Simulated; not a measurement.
# Molecular dynamics of MoNH$_{2}$S$_{2}$Cl (part 1 of 2)

- system: MoNH$_{2}$S$_{2}$Cl
- method: RKS BLYP-d4/def2-SVP

The geometry comes from this level: PBE0-D4/def2-TZVP. Figures and captions count atoms from 1; the log counts them from 0 in places.

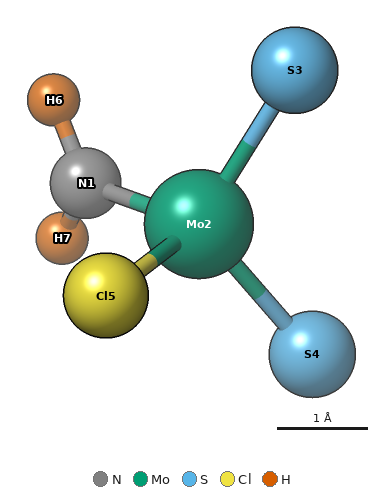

*The starting structure (ball-and-stick view, seen at a tilt; atoms are numbered from 1 in the order of the input). Sticks mark near contacts.*

Bond lengths as drawn: Cl–Mo 2.25 Å, H–N 1.01 Å, Mo–N 1.90 Å and Mo–S 2.09 Å.

Input:
```yaml
crystal:
  periodic: [false, false, false]
  atoms:
    - {symbol: N, position_ang: [-0.661763, 0.992876, -0.208399]}
    - {symbol: Mo, position_ang: [0.376756, -0.562872, 0.113532]}
    - {symbol: S, position_ang: [2.355959, -0.151849, -0.435251]}
    - {symbol: S, position_ang: [-0.405155, -2.121555, -1.046837]}
    - {symbol: Cl, position_ang: [0.288458, -1.116883, 2.296443]}
    - {symbol: H, position_ang: [-0.274587, 1.925379, -0.233779]}
    - {symbol: H, position_ang: [-1.618368, 0.966804, -0.531410]}
basis:
  gaussian: {orbitals: def2-SVP}
hamiltonian: {xc: {name: BLYP}, dispersion: d4}
md: {timestep: 0.5 fs, n_steps: 50, ensemble: nve, temperature: 500, initial_velocities: maxwell_boltzmann, seed: 22}
```

Launched with:
```bash
dft run in.yaml --threads 4 --pin off --events-out ev --progress --plain --max-ram 10444MiB
```

The program's output:
```
Functional definition: BLYP
  name "BLYP"
  cite "Becke, Phys. Rev. A 38, 3098 (1988) doi:10.1103/PhysRevA.38.3098"
  cite "Lee, Yang & Parr, Phys. Rev. B 37, 785 (1988) doi:10.1103/PhysRevB.37.785"
  parameter beta = 0.0042
  parameter a = 0.04918
  parameter b = 0.132
  parameter c = 0.2533
  parameter d = 0.349
  exchange = b88_x(beta = beta)
  correlation = lyp_c(a = a, b = b, c = c, d = d)
1196 factors; their error is unknown
mean field evaluation 1: about -37553.5071 eV, gradient 7.0e1 eV
mean field evaluation 2: about -37481.5900 eV, gradient 1.6e2 eV
mean field evaluation 4: about -37559.1765 eV, gradient 4.4e1 eV
mean field evaluation 8: about -37563.9906 eV, gradient 1.3e0 eV
mean field evaluation 16: about -37563.9261 eV, gradient 1.1e-3 eV
mean field -37563.92608193 eV, -1380.4488217674 hartree, gradient 4.4e-5 eV, S^2 0.000000; 0 other end points of the search recorded, 0 dependent functions left out
the calculation of the forces begins
reference -37563.92649418 eV, -1380.4488369174 hartree; 36, 36 occupied and 73, 73 virtual orbitals, 1196 factors
md step     0: t =     0.00 fs  T =   500.0 K  F+E_penalty+E_count = -37564.58507670 eV  E_kin = 0.323150 eV  conserved = -37564.26192670 eV  (33 SCF iters)
these checks for a lower state are left out or cut short: starts, cluster_reference, orbital_swaps, neighbouring_geometries, increment
1196 factors; their error is unknown
mean field -37563.92039474 eV, -1380.4486127671 hartree, gradient 1.0e-5 eV, S^2 0.000000; 0 other end points of the search recorded, 0 dependent functions left out
the calculation of the forces begins
reference -37563.92080701 eV, -1380.4486279176 hartree; 36, 36 occupied and 73, 73 virtual orbitals, 1196 factors
md step     1: t =     0.50 fs  T =   490.9 K  F+E_penalty+E_count = -37564.57893614 eV  E_kin = 0.317237 eV  conserved = -37564.26169934 eV  (35 SCF iters, 7 dispersion substeps)
[... from here on the SCF iterations and repeated set-up lines of each step are left out, up to the last step ...]
md step     2: t =     1.00 fs  T =   472.4 K  F+E_penalty+E_count = -37564.56655354 eV  E_kin = 0.305288 eV  conserved = -37564.26126563 eV  (36 SCF iters, 7 dispersion substeps)
md step     3: t =     1.50 fs  T =   454.4 K  F+E_penalty+E_count = -37564.55456526 eV  E_kin = 0.293668 eV  conserved = -37564.26089691 eV  (35 SCF iters, 7 dispersion substeps)
md step     4: t =     2.00 fs  T =   445.2 K  F+E_penalty+E_count = -37564.54858372 eV  E_kin = 0.287756 eV  conserved = -37564.26082815 eV  (36 SCF iters, 7 dispersion substeps)
md step     5: t =     2.50 fs  T =   446.6 K  F+E_penalty+E_count = -37564.54973193 eV  E_kin = 0.288664 eV  conserved = -37564.26106745 eV  (36 SCF iters, 7 dispersion substeps)
md step     6: t =     3.00 fs  T =   453.4 K  F+E_penalty+E_count = -37564.55446103 eV  E_kin = 0.293045 eV  conserved = -37564.26141579 eV  (36 SCF iters, 7 dispersion substeps)
md step     7: t =     3.50 fs  T =   457.6 K  F+E_penalty+E_count = -37564.55742278 eV  E_kin = 0.295769 eV  conserved = -37564.26165380 eV  (36 SCF iters, 7 dispersion substeps)
md step     8: t =     4.00 fs  T =   453.5 K  F+E_penalty+E_count = -37564.55476477 eV  E_kin = 0.293076 eV  conserved = -37564.26168879 eV  (36 SCF iters, 7 dispersion substeps)
md step     9: t =     4.50 fs  T =   439.6 K  F+E_penalty+E_count = -37564.54566402 eV  E_kin = 0.284106 eV  conserved = -37564.26155758 eV  (36 SCF iters, 7 dispersion substeps)
md step    10: t =     5.00 fs  T =   418.7 K  F+E_penalty+E_count = -37564.53192178 eV  E_kin = 0.270574 eV  conserved = -37564.26134776 eV  (36 SCF iters, 7 dispersion substeps)
md step    11: t =     5.50 fs  T =   395.4 K  F+E_penalty+E_count = -37564.51669326 eV  E_kin = 0.255561 eV  conserved = -37564.26113225 eV  (35 SCF iters, 7 dispersion substeps)
md step    12: t =     6.00 fs  T =   375.0 K  F+E_penalty+E_count = -37564.50333718 eV  E_kin = 0.242385 eV  conserved = -37564.26095241 eV  (35 SCF iters, 7 dispersion substeps)
md step    13: t =     6.50 fs  T =   361.8 K  F+E_penalty+E_count = -37564.49469274 eV  E_kin = 0.233857 eV  conserved = -37564.26083562 eV  (36 SCF iters, 7 dispersion substeps)
md step    14: t =     7.00 fs  T =   358.6 K  F+E_penalty+E_count = -37564.49256805 eV  E_kin = 0.231750 eV  conserved = -37564.26081831 eV  (36 SCF iters, 7 dispersion substeps)
md step    15: t =     7.50 fs  T =   365.5 K  F+E_penalty+E_count = -37564.49714449 eV  E_kin = 0.236200 eV  conserved = -37564.26094406 eV  (35 SCF iters, 7 dispersion substeps)
md step    16: t =     8.00 fs  T =   379.3 K  F+E_penalty+E_count = -37564.50635639 eV  E_kin = 0.245131 eV  conserved = -37564.26122572 eV  (35 SCF iters, 7 dispersion substeps)
md step    17: t =     8.50 fs  T =   393.3 K  F+E_penalty+E_count = -37564.51580901 eV  E_kin = 0.254214 eV  conserved = -37564.26159463 eV  (36 SCF iters, 7 dispersion substeps)
md step    18: t =     9.00 fs  T =   399.3 K  F+E_penalty+E_count = -37564.51994738 eV  E_kin = 0.258061 eV  conserved = -37564.26188680 eV  (35 SCF iters, 7 dispersion substeps)
md step    19: t =     9.50 fs  T =   391.0 K  F+E_penalty+E_count = -37564.51458748 eV  E_kin = 0.252675 eV  conserved = -37564.26191238 eV  (35 SCF iters, 7 dispersion substeps)
md step    20: t =    10.00 fs  T =   368.4 K  F+E_penalty+E_count = -37564.49970541 eV  E_kin = 0.238111 eV  conserved = -37564.26159448 eV  (36 SCF iters, 7 dispersion substeps)
md step    21: t =    10.50 fs  T =   339.4 K  F+E_penalty+E_count = -37564.48043252 eV  E_kin = 0.219353 eV  conserved = -37564.26107915 eV  (36 SCF iters, 7 dispersion substeps)
md step    22: t =    11.00 fs  T =   315.7 K  F+E_penalty+E_count = -37564.46473505 eV  E_kin = 0.204052 eV  conserved = -37564.26068336 eV  (36 SCF iters, 7 dispersion substeps)
md step    23: t =    11.50 fs  T =   306.4 K  F+E_penalty+E_count = -37564.45866973 eV  E_kin = 0.198007 eV  conserved = -37564.26066285 eV  (37 SCF iters, 7 dispersion substeps)
md step    24: t =    12.00 fs  T =   312.0 K  F+E_penalty+E_count = -37564.46261364 eV  E_kin = 0.201613 eV  conserved = -37564.26100020 eV  (37 SCF iters, 7 dispersion substeps)
md step    25: t =    12.50 fs  T =   325.0 K  F+E_penalty+E_count = -37564.47145981 eV  E_kin = 0.210016 eV  conserved = -37564.26144393 eV  (37 SCF iters, 7 dispersion substeps)
md step    26: t =    13.00 fs  T =   335.1 K  F+E_penalty+E_count = -37564.47827967 eV  E_kin = 0.216546 eV  conserved = -37564.26173410 eV  (37 SCF iters, 7 dispersion substeps)
md step    27: t =    13.50 fs  T =   335.0 K  F+E_penalty+E_count = -37564.47825767 eV  E_kin = 0.216488 eV  conserved = -37564.26176983 eV  (38 SCF iters, 7 dispersion substeps)
md step    28: t =    14.00 fs  T =   323.1 K  F+E_penalty+E_count = -37564.47039828 eV  E_kin = 0.208795 eV  conserved = -37564.26160322 eV  (37 SCF iters, 7 dispersion substeps)
md step    29: t =    14.50 fs  T =   302.6 K  F+E_penalty+E_count = -37564.45691932 eV  E_kin = 0.195575 eV  conserved = -37564.26134453 eV  (37 SCF iters, 7 dispersion substeps)
md step    30: t =    15.00 fs  T =   279.4 K  F+E_penalty+E_count = -37564.44164183 eV  E_kin = 0.180555 eV  conserved = -37564.26108710 eV  (37 SCF iters, 7 dispersion substeps)
md step    31: t =    15.50 fs  T =   259.4 K  F+E_penalty+E_count = -37564.42853004 eV  E_kin = 0.167647 eV  conserved = -37564.26088340 eV  (38 SCF iters, 7 dispersion substeps)
md step    32: t =    16.00 fs  T =   247.6 K  F+E_penalty+E_count = -37564.42078868 eV  E_kin = 0.160028 eV  conserved = -37564.26076038 eV  (38 SCF iters, 7 dispersion substeps)
md step    33: t =    16.50 fs  T =   247.0 K  F+E_penalty+E_count = -37564.42035769 eV  E_kin = 0.159617 eV  conserved = -37564.26074039 eV  (37 SCF iters, 7 dispersion substeps)
md step    34: t =    17.00 fs  T =   257.9 K  F+E_penalty+E_count = -37564.42751794 eV  E_kin = 0.166670 eV  conserved = -37564.26084761 eV  (37 SCF iters, 7 dispersion substeps)
md step    35: t =    17.50 fs  T =   277.6 K  F+E_penalty+E_count = -37564.44053377 eV  E_kin = 0.179443 eV  conserved = -37564.26109047 eV  (37 SCF iters, 7 dispersion substeps)
md step    36: t =    18.00 fs  T =   300.5 K  F+E_penalty+E_count = -37564.45561296 eV  E_kin = 0.194189 eV  conserved = -37564.26142440 eV  (37 SCF iters, 7 dispersion substeps)
md step    37: t =    18.50 fs  T =   318.7 K  F+E_penalty+E_count = -37564.46769066 eV  E_kin = 0.205960 eV  conserved = -37564.26173111 eV  (35 SCF iters, 7 dispersion substeps)
md step    38: t =    19.00 fs  T =   325.6 K  F+E_penalty+E_count = -37564.47230107 eV  E_kin = 0.210455 eV  conserved = -37564.26184627 eV  (36 SCF iters, 7 dispersion substeps)
md step    39: t =    19.50 fs  T =   319.3 K  F+E_penalty+E_count = -37564.46804254 eV  E_kin = 0.206389 eV  conserved = -37564.26165391 eV  (36 SCF iters, 7 dispersion substeps)
md step    40: t =    20.00 fs  T =   304.8 K  F+E_penalty+E_count = -37564.45818788 eV  E_kin = 0.196982 eV  conserved = -37564.26120579 eV  (37 SCF iters, 7 dispersion substeps)
md step    41: t =    20.50 fs  T =   292.4 K  F+E_penalty+E_count = -37564.44973714 eV  E_kin = 0.188985 eV  conserved = -37564.26075252 eV  (37 SCF iters, 7 dispersion substeps)
md step    42: t =    21.00 fs  T =   292.4 K  F+E_penalty+E_count = -37564.44960038 eV  E_kin = 0.189007 eV  conserved = -37564.26059386 eV  (37 SCF iters, 7 dispersion substeps)
md step    43: t =    21.50 fs  T =   308.4 K  F+E_penalty+E_count = -37564.46017668 eV  E_kin = 0.199340 eV  conserved = -37564.26083697 eV  (37 SCF iters, 7 dispersion substeps)
md step    44: t =    22.00 fs  T =   334.9 K  F+E_penalty+E_count = -37564.47777179 eV  E_kin = 0.216460 eV  conserved = -37564.26131141 eV  (37 SCF iters, 7 dispersion substeps)
md step    45: t =    22.50 fs  T =   361.0 K  F+E_penalty+E_count = -37564.49507185 eV  E_kin = 0.233343 eV  conserved = -37564.26172909 eV  (37 SCF iters, 7 dispersion substeps)
md step    46: t =    23.00 fs  T =   376.8 K  F+E_penalty+E_count = -37564.50542941 eV  E_kin = 0.243528 eV  conserved = -37564.26190185 eV  (37 SCF iters, 7 dispersion substeps)
md step    47: t =    23.50 fs  T =   377.5 K  F+E_penalty+E_count = -37564.50581350 eV  E_kin = 0.243998 eV  conserved = -37564.26181577 eV  (37 SCF iters, 7 dispersion substeps)
md step    48: t =    24.00 fs  T =   364.6 K  F+E_penalty+E_count = -37564.49721385 eV  E_kin = 0.235649 eV  conserved = -37564.26156495 eV  (37 SCF iters, 7 dispersion substeps)
md step    49: t =    24.50 fs  T =   343.6 K  F+E_penalty+E_count = -37564.48333531 eV  E_kin = 0.222076 eV  conserved = -37564.26125903 eV  (38 SCF iters, 7 dispersion substeps)
these checks for a lower state are left out or cut short: starts, cluster_reference, orbital_swaps, neighbouring_geometries, increment
1196 factors; their error is unknown
mean field evaluation 416: about -37563.8450 eV, gradient 1.7e-1 eV
mean field -37563.84503415 eV, -1380.4458433163 hartree, gradient 1.6e-5 eV, S^2 0.000000; 0 other end points of the search recorded, 0 dependent functions left out
the calculation of the forces begins
reference -37563.84544776 eV, -1380.4458585164 hartree; 36, 36 occupied and 73, 73 virtual orbitals, 1196 factors
1196 factors; their error is unknown
mean field -37563.84503415 eV, -1380.4458433163 hartree, gradient 1.9e-5 eV, S^2 0.000000; 1 other end points of the search recorded, 0 dependent functions left out
the calculation of the forces begins
reference -37563.84544776 eV, -1380.4458585164 hartree; 36, 36 occupied and 73, 73 virtual orbitals, 1196 factors
md step    50: t =    25.00 fs  T =   321.7 K  F+E_penalty+E_count = -37564.46890975 eV  E_kin = 0.207929 eV  conserved = -37564.26098051 eV  (33 SCF iters, 7 dispersion substeps)
```

A run of the calculation behind this (7 atoms in its input) took 80 s of wall time on 4 threads of Arm Neoverse V1. The host was shared with other jobs. The program was a development build.
